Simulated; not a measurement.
## Run report: NiRhAs, band-structure calculation

System: NiRhAs (6 atoms in the cell).
Method: DFT r2SCAN, scalar-relativistic, plane waves, PAW, no spin polarisation.

The structure derives from an entry of the Crystallography Open Database.

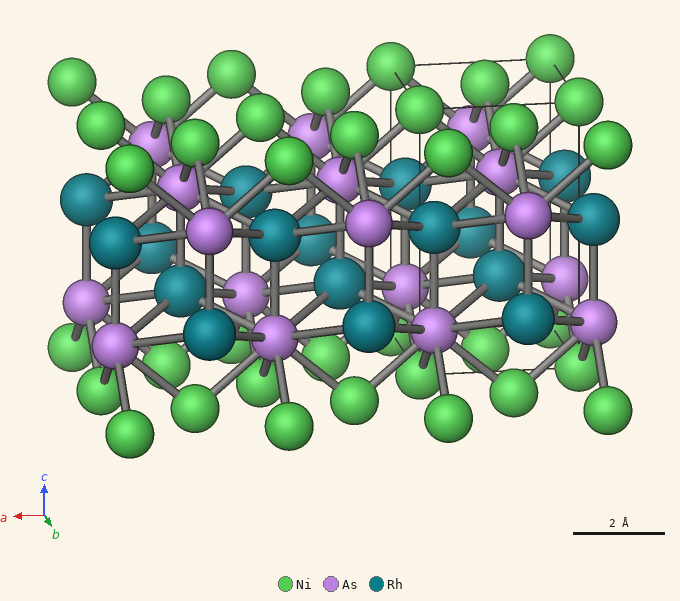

Figure 1. The structure (ball-and-stick view of the cell of the calculation, repeated 3 × 2 × 1, seen at an oblique angle).

### Input file
```yaml
crystal:
  lattice:
    - [3.5853445291, 0.0, 0.0]
    - [0.0, 3.5853445291, 0.0]
    - [0.0, 0.0, 6.1059897476]
  atoms:
    - { symbol: Ni, position: [0.0, 0.0, 0.0] }
    - { symbol: Ni, position: [0.5, 0.5, 0.0] }
    - { symbol: As, position: [0.0, 0.5, 0.2507524037] }
    - { symbol: As, position: [0.5, 0.0, 0.7492475963] }
    - { symbol: Rh, position: [0.0, 0.5, 0.6382784438] }
    - { symbol: Rh, position: [0.5, 0.0, 0.3617215562] }
basis:
  ecutwfc: 500
kpoints:
  mp_grid: { grid: [10, 10, 6] }
  band_path:
    path:
      - [[0.0, 0.0, 0.0], [0.0, 0.5, 0.0], [0.5, 0.5, 0.0], [0.0, 0.0, 0.0], [0.0, 0.0, 0.5], [0.0, 0.5, 0.5], [0.5, 0.5, 0.5], [0.0, 0.0, 0.5]]
      - [[0.0, 0.5, 0.0], [0.0, 0.5, 0.5]]
      - [[0.5, 0.5, 0.0], [0.5, 0.5, 0.5]]
    npoints: 14
hamiltonian:
  xc: r2scan
scf:
  occupations: { method: gaussian, width: 0.1 }
  n_extra_bands: 15
output:
  forces: true
  stress: true
  eigenvalues: true
  populations: true
  dos: { projected: true, de: 0.02, nscf_kmesh: { grid: [15, 15, 9] } }
  bader: true
  write_density: true
  write_potential: true
  elf: true
  volumetric_format: npy
```

Hardware: 4 threads of an x86-64 CPU, shared host.

Run as:
```bash
dft run input.yaml --threads 4 --pin off --max-ram 10240MiB --backend cpu --events-out ev --progress --plain --runs-dir out
```

### Log
```
scf.n_extra_bands = 15 over 50 filled bands (N_el = 100.0): the run solves 65 bands
Engine: dft, x86_64-unknown-linux-gnu
Pseudopotentials: kind: paw
Pseudopotential: Ni, paw, valence charge 18, recommended cutoff 500 eV (meta_gga), Ni.paw
Pseudopotential: As, paw, valence charge 15, recommended cutoff 500 eV (meta_gga), As.paw
Pseudopotential: Rh, paw, valence charge 17, recommended cutoff 500 eV (meta_gga), Rh.paw
Functional definition: r2SCAN
  parameter k0 = 0.174
  parameter k1 = 0.065
  parameter a1 = 4.9479
  exchange = r2scan_x(k0 = k0, k1 = k1, a1 = a1)
  correlation = r2scan_c
Crystal: 6 atoms, lattice volume = 78.491 Å³
Basis set: ecut = 500 eV, 2031 PW (Γ), exchange–correlation on 108×108×180 points (64 copies of the dense FFT grid, shifted against one another)
Bands: 65, of which v1, the nominal top of the filled ones, is band 50 counted from 1 (49 counted from 0)
Symmetry: 16 space group operations
Space group: P4/nmm (ITA 129), of the structure as read, at distance tolerance 4.3e-5 Å
k-points: 84 of 600
Non-local potential: Ni, projectors of the file, l = 0: 3, l = 1: 2, l = 2: 3, l = 3: 1
Non-local potential: As, projectors of the file, l = 0: 2, l = 1: 2, l = 2: 3, l = 3: 1
Non-local potential: Rh, projectors of the file, l = 0: 3, l = 1: 2, l = 2: 2, l = 3: 1
PAW form: soft (Blöchl's): semilocal exchange-correlation on the pseudo side does not see the compensation charge
PAW frozen core: Ni, regenerated for the run's functional (the file was generated under x = pbe(κ = 0.804, μ = 0.2195149727645171), c = pbe(β = 0.06672455060314922))
PAW frozen core: As, regenerated for the run's functional (the file was generated under x = pbe(κ = 0.804, μ = 0.2195149727645171), c = pbe(β = 0.06672455060314922))
PAW frozen core: Rh, regenerated for the run's functional (the file was generated under x = pbe(κ = 0.804, μ = 0.2195149727645171), c = pbe(β = 0.06672455060314922))
PAW one-centre angular grid: Ni, 590 points (default); XC on 160 Gauss nodes
PAW one-centre angular grid: As, 590 points (default); XC on 160 Gauss nodes
PAW one-centre angular grid: Rh, 590 points (default); XC on 160 Gauss nodes
Initial density: superposition of atomic densities (neutral atoms: chi_scale 0, normalization atom), corrected by the library's trained network
Initial wavefunctions: pseudopotential atomic-orbital guess
Functional: x = r2scan, c = r2scan; τ floored in thin density (d = 2e-4 eV/Å³)
SCF iter   1: F=—  HF=-34252.684597 eV  |F-HF|=—  |Δ(HF+E_count)|=         —  Δρ=2.55e-2  dr2=4.25e-1  dr2_τ=1.34e-1  ethr=1.77e-3  ⟨swp⟩=5.3  Hψ=19461  notcnv=0  defer=97
preconditioner: auto → Kerker (q_TF=auto, 2.841 Å⁻¹)  [metal: Δε(μ)=0.072 eV  Ē_g=10.970 eV  σ=0.100 eV  W_gap=0.38  n_scr=36 (ndim 8)  ℏωp=29.0 eV  f_vac=0.000  D(μ)=0.55/eV (n_scr^D=2)]
SCF iter   2: F=—  HF=-34252.906564 eV  |F-HF|=—  |Δ(HF+E_count)|=   2.22e-1  Δρ=2.77e-2  dr2=5.56e-1  dr2_τ=1.02e-2  ethr=4.25e-4  ⟨swp⟩=2.3  Hψ=8909  notcnv=0  defer=784
SCF iter   3: F=—  HF=-34252.861259 eV  |F-HF|=—  |Δ(HF+E_count)|=   4.53e-2  Δρ=8.69e-3  dr2=4.26e-2  dr2_τ=1.26e-3  ethr=4.25e-4  ⟨swp⟩=2.0  Hψ=6389  notcnv=0  defer=784
SCF iter   4: F=—  HF=-34252.858318 eV  |F-HF|=—  |Δ(HF+E_count)|=   2.94e-3  Δρ=3.69e-3  dr2=6.10e-3  dr2_τ=1.40e-4  ethr=4.26e-5  ⟨swp⟩=1.8  Hψ=6694  notcnv=0  defer=784
SCF iter   5: F=—  HF=-34252.858560 eV  |F-HF|=—  |Δ(HF+E_count)|=   2.42e-4  Δρ=1.51e-3  dr2=1.25e-3  dr2_τ=2.30e-5  ethr=6.10e-6  ⟨swp⟩=2.0  Hψ=7576  notcnv=0  defer=784
SCF iter   6: F=—  HF=-34252.858862 eV  |F-HF|=—  |Δ(HF+E_count)|=   3.02e-4  Δρ=6.69e-4  dr2=3.11e-4  dr2_τ=6.25e-6  ethr=1.25e-6  ⟨swp⟩=2.2  Hψ=7685  notcnv=0  defer=784
SCF iter   7: F=—  HF=-34252.858939 eV  |F-HF|=—  |Δ(HF+E_count)|=   7.70e-5  Δρ=6.82e-4  dr2=3.03e-4  dr2_τ=1.49e-6  ethr=3.11e-7  ⟨swp⟩=2.0  Hψ=6819  notcnv=0  defer=784
SCF iter   8: F=—  HF=-34252.858934 eV  |F-HF|=—  |Δ(HF+E_count)|=   4.57e-6  Δρ=3.30e-4  dr2=7.23e-5  dr2_τ=3.64e-7  ethr=3.03e-7  ⟨swp⟩=1.0  Hψ=4674  notcnv=0  defer=784
SCF iter   9: F=—  HF=-34252.858936 eV  |F-HF|=—  |Δ(HF+E_count)|=   1.70e-6  Δρ=5.85e-5  dr2=2.94e-6  dr2_τ=2.41e-8  ethr=7.23e-8  ⟨swp⟩=1.5  Hψ=4810  notcnv=0  defer=784
SCF iter  10: F=—  HF=-34252.858936 eV  |F-HF|=—  |Δ(HF+E_count)|=   6.03e-9  Δρ=1.47e-5  dr2=2.48e-7  dr2_τ=1.86e-9  ethr=2.94e-9  ⟨swp⟩=1.8  Hψ=5386  notcnv=0  defer=784
SCF iter  11: F=-34252.858936 eV  HF=-34252.858936 eV  |F-HF|=1.63e-8  |Δ(HF+E_count)|=   3.97e-9  Δρ=4.44e-6  dr2=1.88e-8  dr2_τ=8.29e-11  ethr=1.00e-10  ⟨swp⟩=12.8  Hψ=39664  notcnv=0
SCF 1 converged in 11 iterations: F = -34252.858936 eV  dr2 = 1.88e-8
  greatest PAW one-centre occupation: 1.002 electrons in one spin orbital (limit 2), on the Ni atom at site 1 (counted from 0), in its partial waves of l = 1
```

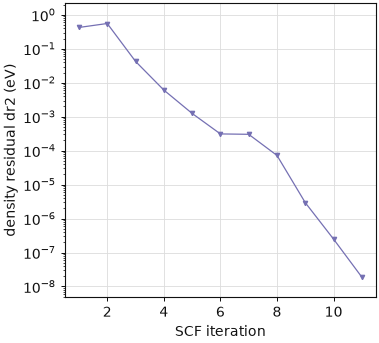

Figure 2. Convergence of the self-consistent field: density residual dr2 against the SCF iteration. The residual falls almost steadily, with no more than small rises.

```
NSCF: frozen V_eff on 129 k-points
NSCF: frozen V_eff on 180 k-points
SCF converged after 11 iterations
Free energy (F): -34252.858936 eV
Harris-Foulkes:  -34252.858936 eV  (|F-HF|=1.63e-8)
Internal energy: -34252.856179 eV  (E = F + TS)
E sigma→0 (E₀):  -34252.857558 eV
Entropy (-TS):   -0.002757 eV (-0.459 meV/atom)
Fermi energy:    19.369558 eV
--- Per-component energies (eV) ---
  E_band       = -1120.880619
  E_kinetic    = 1935.166837
  E_local      = -13588.960785  (includes V_loc(G=0)·N_el)
  E_nonlocal   = 674.000180
  E_hartree    = 6045.501356
  E_xc         = -741.996330
  E_vxc        = -1034.852491  (∫ρ·V_xc dr)
  E_paw        = -14212.720209  (= ΣΔE_a)
  E_vpaw       = -1266.183554  (= ΣTr[D̂ρ^β])
  E_aug_tail   = 0.001714  (compensation charges beyond the density's cutoff)
  E_vtau       = 68.955973  (kinetic-family band-sum trace: ∫τ·v_τ [+ j·A + Jᵃ·Aᵃ] dr)
  E_ewald      = -14359.594071
  E_core_change = -4.254872  (= ΣΔE_core)
  E_smearing   = -0.002757  (= −TS)
  E_closure    = 0.000000  (closes the sum)
  Σ components = -34252.858936   (vs F -34252.858936, Δ=0.00e0)
--- Forces (eV/Å), atoms counted from 1 ---
  atom   1  Ni     0.00000000     0.00000000     0.00000000
  atom   2  Ni     0.00000000     0.00000000    -0.00000000
  atom   3  As     0.00000000     0.00000000     0.00093521
  atom   4  As     0.00000000     0.00000000    -0.00093521
  atom   5  Rh     0.00000000     0.00000000    -0.00023070
  atom   6  Rh     0.00000000     0.00000000     0.00023070
  max |Σ_I F_I| component: 0.00e0 eV/Å
--- Stress (GPa, compression-positive) ---
        0.008694       0.000000       0.000000
        0.000000       0.008694       0.000000
        0.000000       0.000000       0.016055
  P = ⅓ Tr σ = 0.0111 GPa (0.111 kbar)
--- Band table (eV; the first three rows and the last of 84) ---
  k-point 0: bands = ["-87.6833", "-87.6647", "-61.2635", "-61.2472", "-46.6611", "-46.6611", "-46.6578", "-46.6372", "-46.5691", "-46.5691", "-28.5697", "-28.5144", "-28.3800", "-28.3800", "-28.3119", "-28.3119", "-18.0204", "-18.0187", "-18.0174", "-18.0164", "-17.9998", "-17.9998", "-17.9996", "-17.9996", "-17.9974", "-17.9940", "4.5517", "6.1475", "11.6910", "13.8311", "14.2677", "14.2677", "14.7713", "15.2539", "15.6168", "16.0220", "16.0220", "16.4821", "16.4821", "16.5620", "16.6802", "16.6846", "17.2864", "17.7776", "17.8590", "18.1968", "18.1968", "18.2299", "18.3553", "18.3553", "18.8847", "21.9761", "21.9761", "22.1090", "23.2975", "23.8237", "26.4518", "26.4518", "26.4687", "27.1178", "28.1571", "31.2350", "31.9230", "32.5428", "33.5547"]
  k-point 1: bands = ["-87.6833", "-87.6647", "-61.2635", "-61.2472", "-46.6611", "-46.6611", "-46.6578", "-46.6372", "-46.5690", "-46.5690", "-28.5696", "-28.5145", "-28.3800", "-28.3800", "-28.3119", "-28.3119", "-18.0204", "-18.0187", "-18.0173", "-18.0165", "-17.9998", "-17.9998", "-17.9996", "-17.9996", "-17.9974", "-17.9939", "4.6380", "6.0338", "11.6530", "13.6562", "14.3326", "14.3326", "14.8347", "15.4913", "15.6366", "15.8564", "15.8564", "16.4848", "16.5088", "16.5088", "16.6325", "16.7066", "17.2890", "17.8070", "17.8427", "17.8427", "18.0002", "18.2299", "18.8847", "18.9225", "18.9225", "21.8331", "21.8331", "22.1354", "23.3774", "23.8401", "26.4392", "26.4871", "26.4871", "27.1752", "27.5201", "30.6242", "32.0221", "32.1717", "32.1717"]
  k-point 2: bands = ["-87.6834", "-87.6647", "-61.2636", "-61.2472", "-46.6611", "-46.6611", "-46.6578", "-46.6371", "-46.5691", "-46.5691", "-28.5694", "-28.5148", "-28.3801", "-28.3801", "-28.3119", "-28.3119", "-18.0202", "-18.0189", "-18.0171", "-18.0166", "-17.9997", "-17.9997", "-17.9996", "-17.9996", "-17.9973", "-17.9938", "4.8732", "5.7426", "11.6254", "13.2993", "14.5072", "14.5072", "14.9982", "15.4955", "15.4955", "15.6808", "16.0192", "16.1186", "16.5375", "16.6069", "16.6069", "16.7824", "17.4822", "17.5494", "17.5494", "17.8608", "18.2121", "18.2300", "18.8847", "19.7273", "19.7273", "21.3821", "21.3821", "21.9650", "23.6581", "23.8775", "26.3909", "26.6411", "26.6411", "26.9273", "27.2798", "29.1694", "30.8956", "30.8956", "32.2649"]
  k-point 83: bands = ["-87.6739", "-87.6739", "-61.2540", "-61.2540", "-46.6723", "-46.6723", "-46.6472", "-46.6472", "-46.5605", "-46.5605", "-28.5393", "-28.5393", "-28.4063", "-28.4063", "-28.3178", "-28.3178", "-18.0182", "-18.0182", "-18.0107", "-18.0107", "-18.0018", "-18.0018", "-17.9998", "-17.9998", "-17.9924", "-17.9924", "6.7689", "6.7689", "12.1188", "12.1188", "13.6751", "13.6751", "14.1687", "14.1687", "15.5875", "15.5875", "15.9304", "15.9304", "16.1799", "16.1799", "17.4460", "17.4460", "17.6026", "17.6026", "17.6612", "17.6612", "18.2133", "18.2133", "18.5643", "18.5643", "20.3813", "20.3813", "20.4655", "20.4655", "24.4244", "24.4244", "25.3488", "25.3488", "25.8844", "25.8844", "27.5221", "27.5221", "35.1011", "35.1011", "36.2660"]
--- Löwdin populations: 6 sites ---
  site symbol       q [e]
     0     Ni     17.5387
     1     Ni     17.5387
     2     As     15.1582
     3     As     15.1582
     4     Rh     16.9483
     5     Rh     16.9483
  spilling = 0.007097 (of n_electrons = 100.000000)
--- Bader charges: 6 sites ---
  site symbol  charge [e]  shift [e]
     0     Ni      0.1109     0.0033
     1     Ni      0.1109     0.0033
     2     As     -0.0598     0.0032
     3     As     -0.0598     0.0032
     4     Rh     -0.0511     0.0002
     5     Rh     -0.0512     0.0002
  estimated error of the sums over rays = 4.7e-4 e
```

### File bader_charges.tsv
```
# site	symbol	x_ang	y_ang	z_ang	partial_charge_e	electrons	volume_ang3	relative_density_drop	shared_charge_e	partial_wave_shift_e
# quadrature_error_electrons = 4.7e-4
0	Ni	0.0000	0.0000	0.0000	0.11093	27.88907	10.12	-	0.11093	0.00334
1	Ni	1.7927	1.7927	0.0000	0.11091	27.88909	10.12	-	0.11091	0.00334
2	As	0.0000	1.7927	1.5311	-0.05978	33.05978	13.77	-	-0.05978	0.00318
3	As	1.7927	0.0000	4.5749	-0.05978	33.05978	13.77	-	-0.05978	0.00318
4	Rh	0.0000	1.7927	3.8973	-0.05113	45.05113	15.35	-	-0.05113	0.00016
5	Rh	1.7927	0.0000	2.2087	-0.05116	45.05116	15.35	-	-0.05116	0.00016
```

### File populations.tsv
```
# site	symbol	l	j	q
# orbitals = lowdin
# n_electrons = 100.000000
# spilling = 0.007097
0	Ni	0_3S	-	1.992498
0	Ni	0_4S	-	0.571139
0	Ni	1_3P	-	5.996249
0	Ni	2_3D	-	8.978763
1	Ni	0_3S	-	1.992498
1	Ni	0_4S	-	0.571139
1	Ni	1_3P	-	5.996249
1	Ni	2_3D	-	8.978763
2	As	0_4S	-	1.573694
2	As	1_4P	-	3.586096
2	As	2_3D	-	9.998394
3	As	0_4S	-	1.573694
3	As	1_4P	-	3.586096
3	As	2_3D	-	9.998394
4	Rh	0_4S	-	1.990260
4	Rh	0_5S	-	0.497436
4	Rh	1_4P	-	5.991190
4	Rh	2_4D	-	8.469428
5	Rh	0_4S	-	1.990260
5	Rh	0_5S	-	0.497436
5	Rh	1_4P	-	5.991190
5	Rh	2_4D	-	8.469428
```

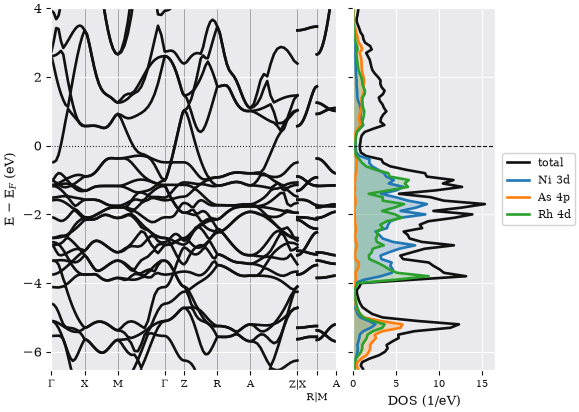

Figure 3. Band structure along Γ–X–M–Γ–Z–R–A–Z|X–R|M–A and density of states (projected on Löwdin-orthogonalised atomic shells), with energies from the Fermi level. Bands cross the Fermi level: a metal at this level of theory.

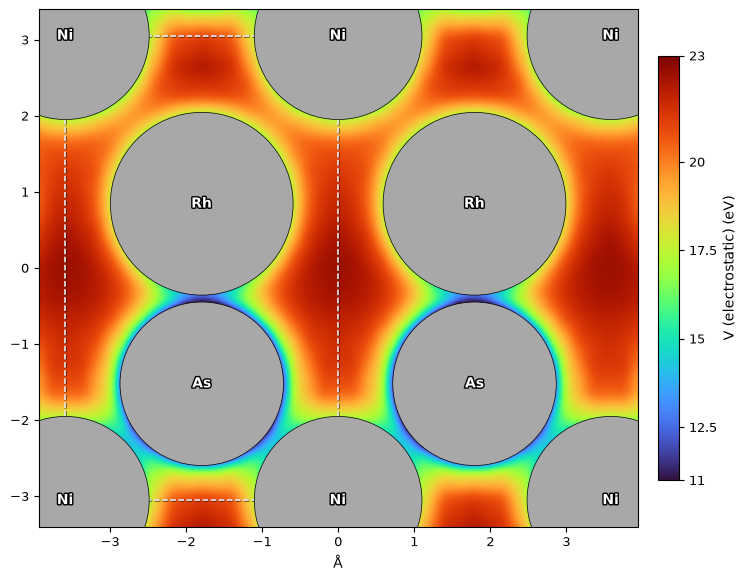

Figure 4. Electrostatic potential (local pseudopotential plus Hartree) felt by an electron on the (100) plane of the conventional cell. Grey discs, where drawn, cover atomic cores. The section cuts through Ni, As and Rh sites. Outside the cores the potential energy rises away from the atoms and is highest about 2.0 Å from the nearest atoms; outside the discs it spans about 11 eV, and its zero is arbitrary. Core electrons are frozen (PAW), so the fields are smoothed inside the atomic spheres.

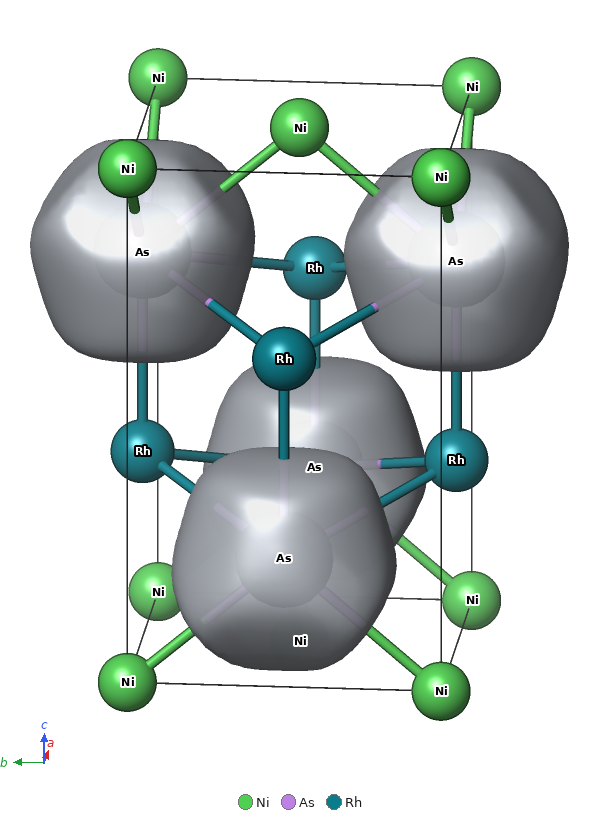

Figure 5. Isosurface of the ELF at 0.4 (grey), seen at an oblique angle. Only the valence region is drawn (cores and ρ < 0.01 e/Å³ removed). Sticks mark near contacts. The outline is the cell set on symmetry axes. Values along the shortest contacts: Ni–As (2.36 Å): the ELF is about 0.45 at the midpoint. As–Rh (2.37 Å): the ELF is about 0.40 at the midpoint.

### Key numbers

```json
{"quantity": "outcome", "value": "converged"}
{"quantity": "space group (tolerance 0.01 Å)", "value": "P4/nmm (129)"}
{"quantity": "electrons treated", "value": "100"}
{"quantity": "free energy", "value": "−34252.8589 eV"}
{"quantity": "Fermi energy", "value": "19.370 eV"}
{"quantity": "gap on the k-point mesh", "value": "none (metallic)"}
{"quantity": "pressure", "value": "0.01 GPa"}
{"quantity": "largest force (length of the vector)", "value": "0.001 eV/Å"}
{"quantity": "wall time", "value": "1.9 min (CPU time 6.8 min)"}
{"quantity": "peak memory", "value": "1.1 GiB"}
```

### Remarks

The run has no spin polarisation, so a magnetic state may lie lower.
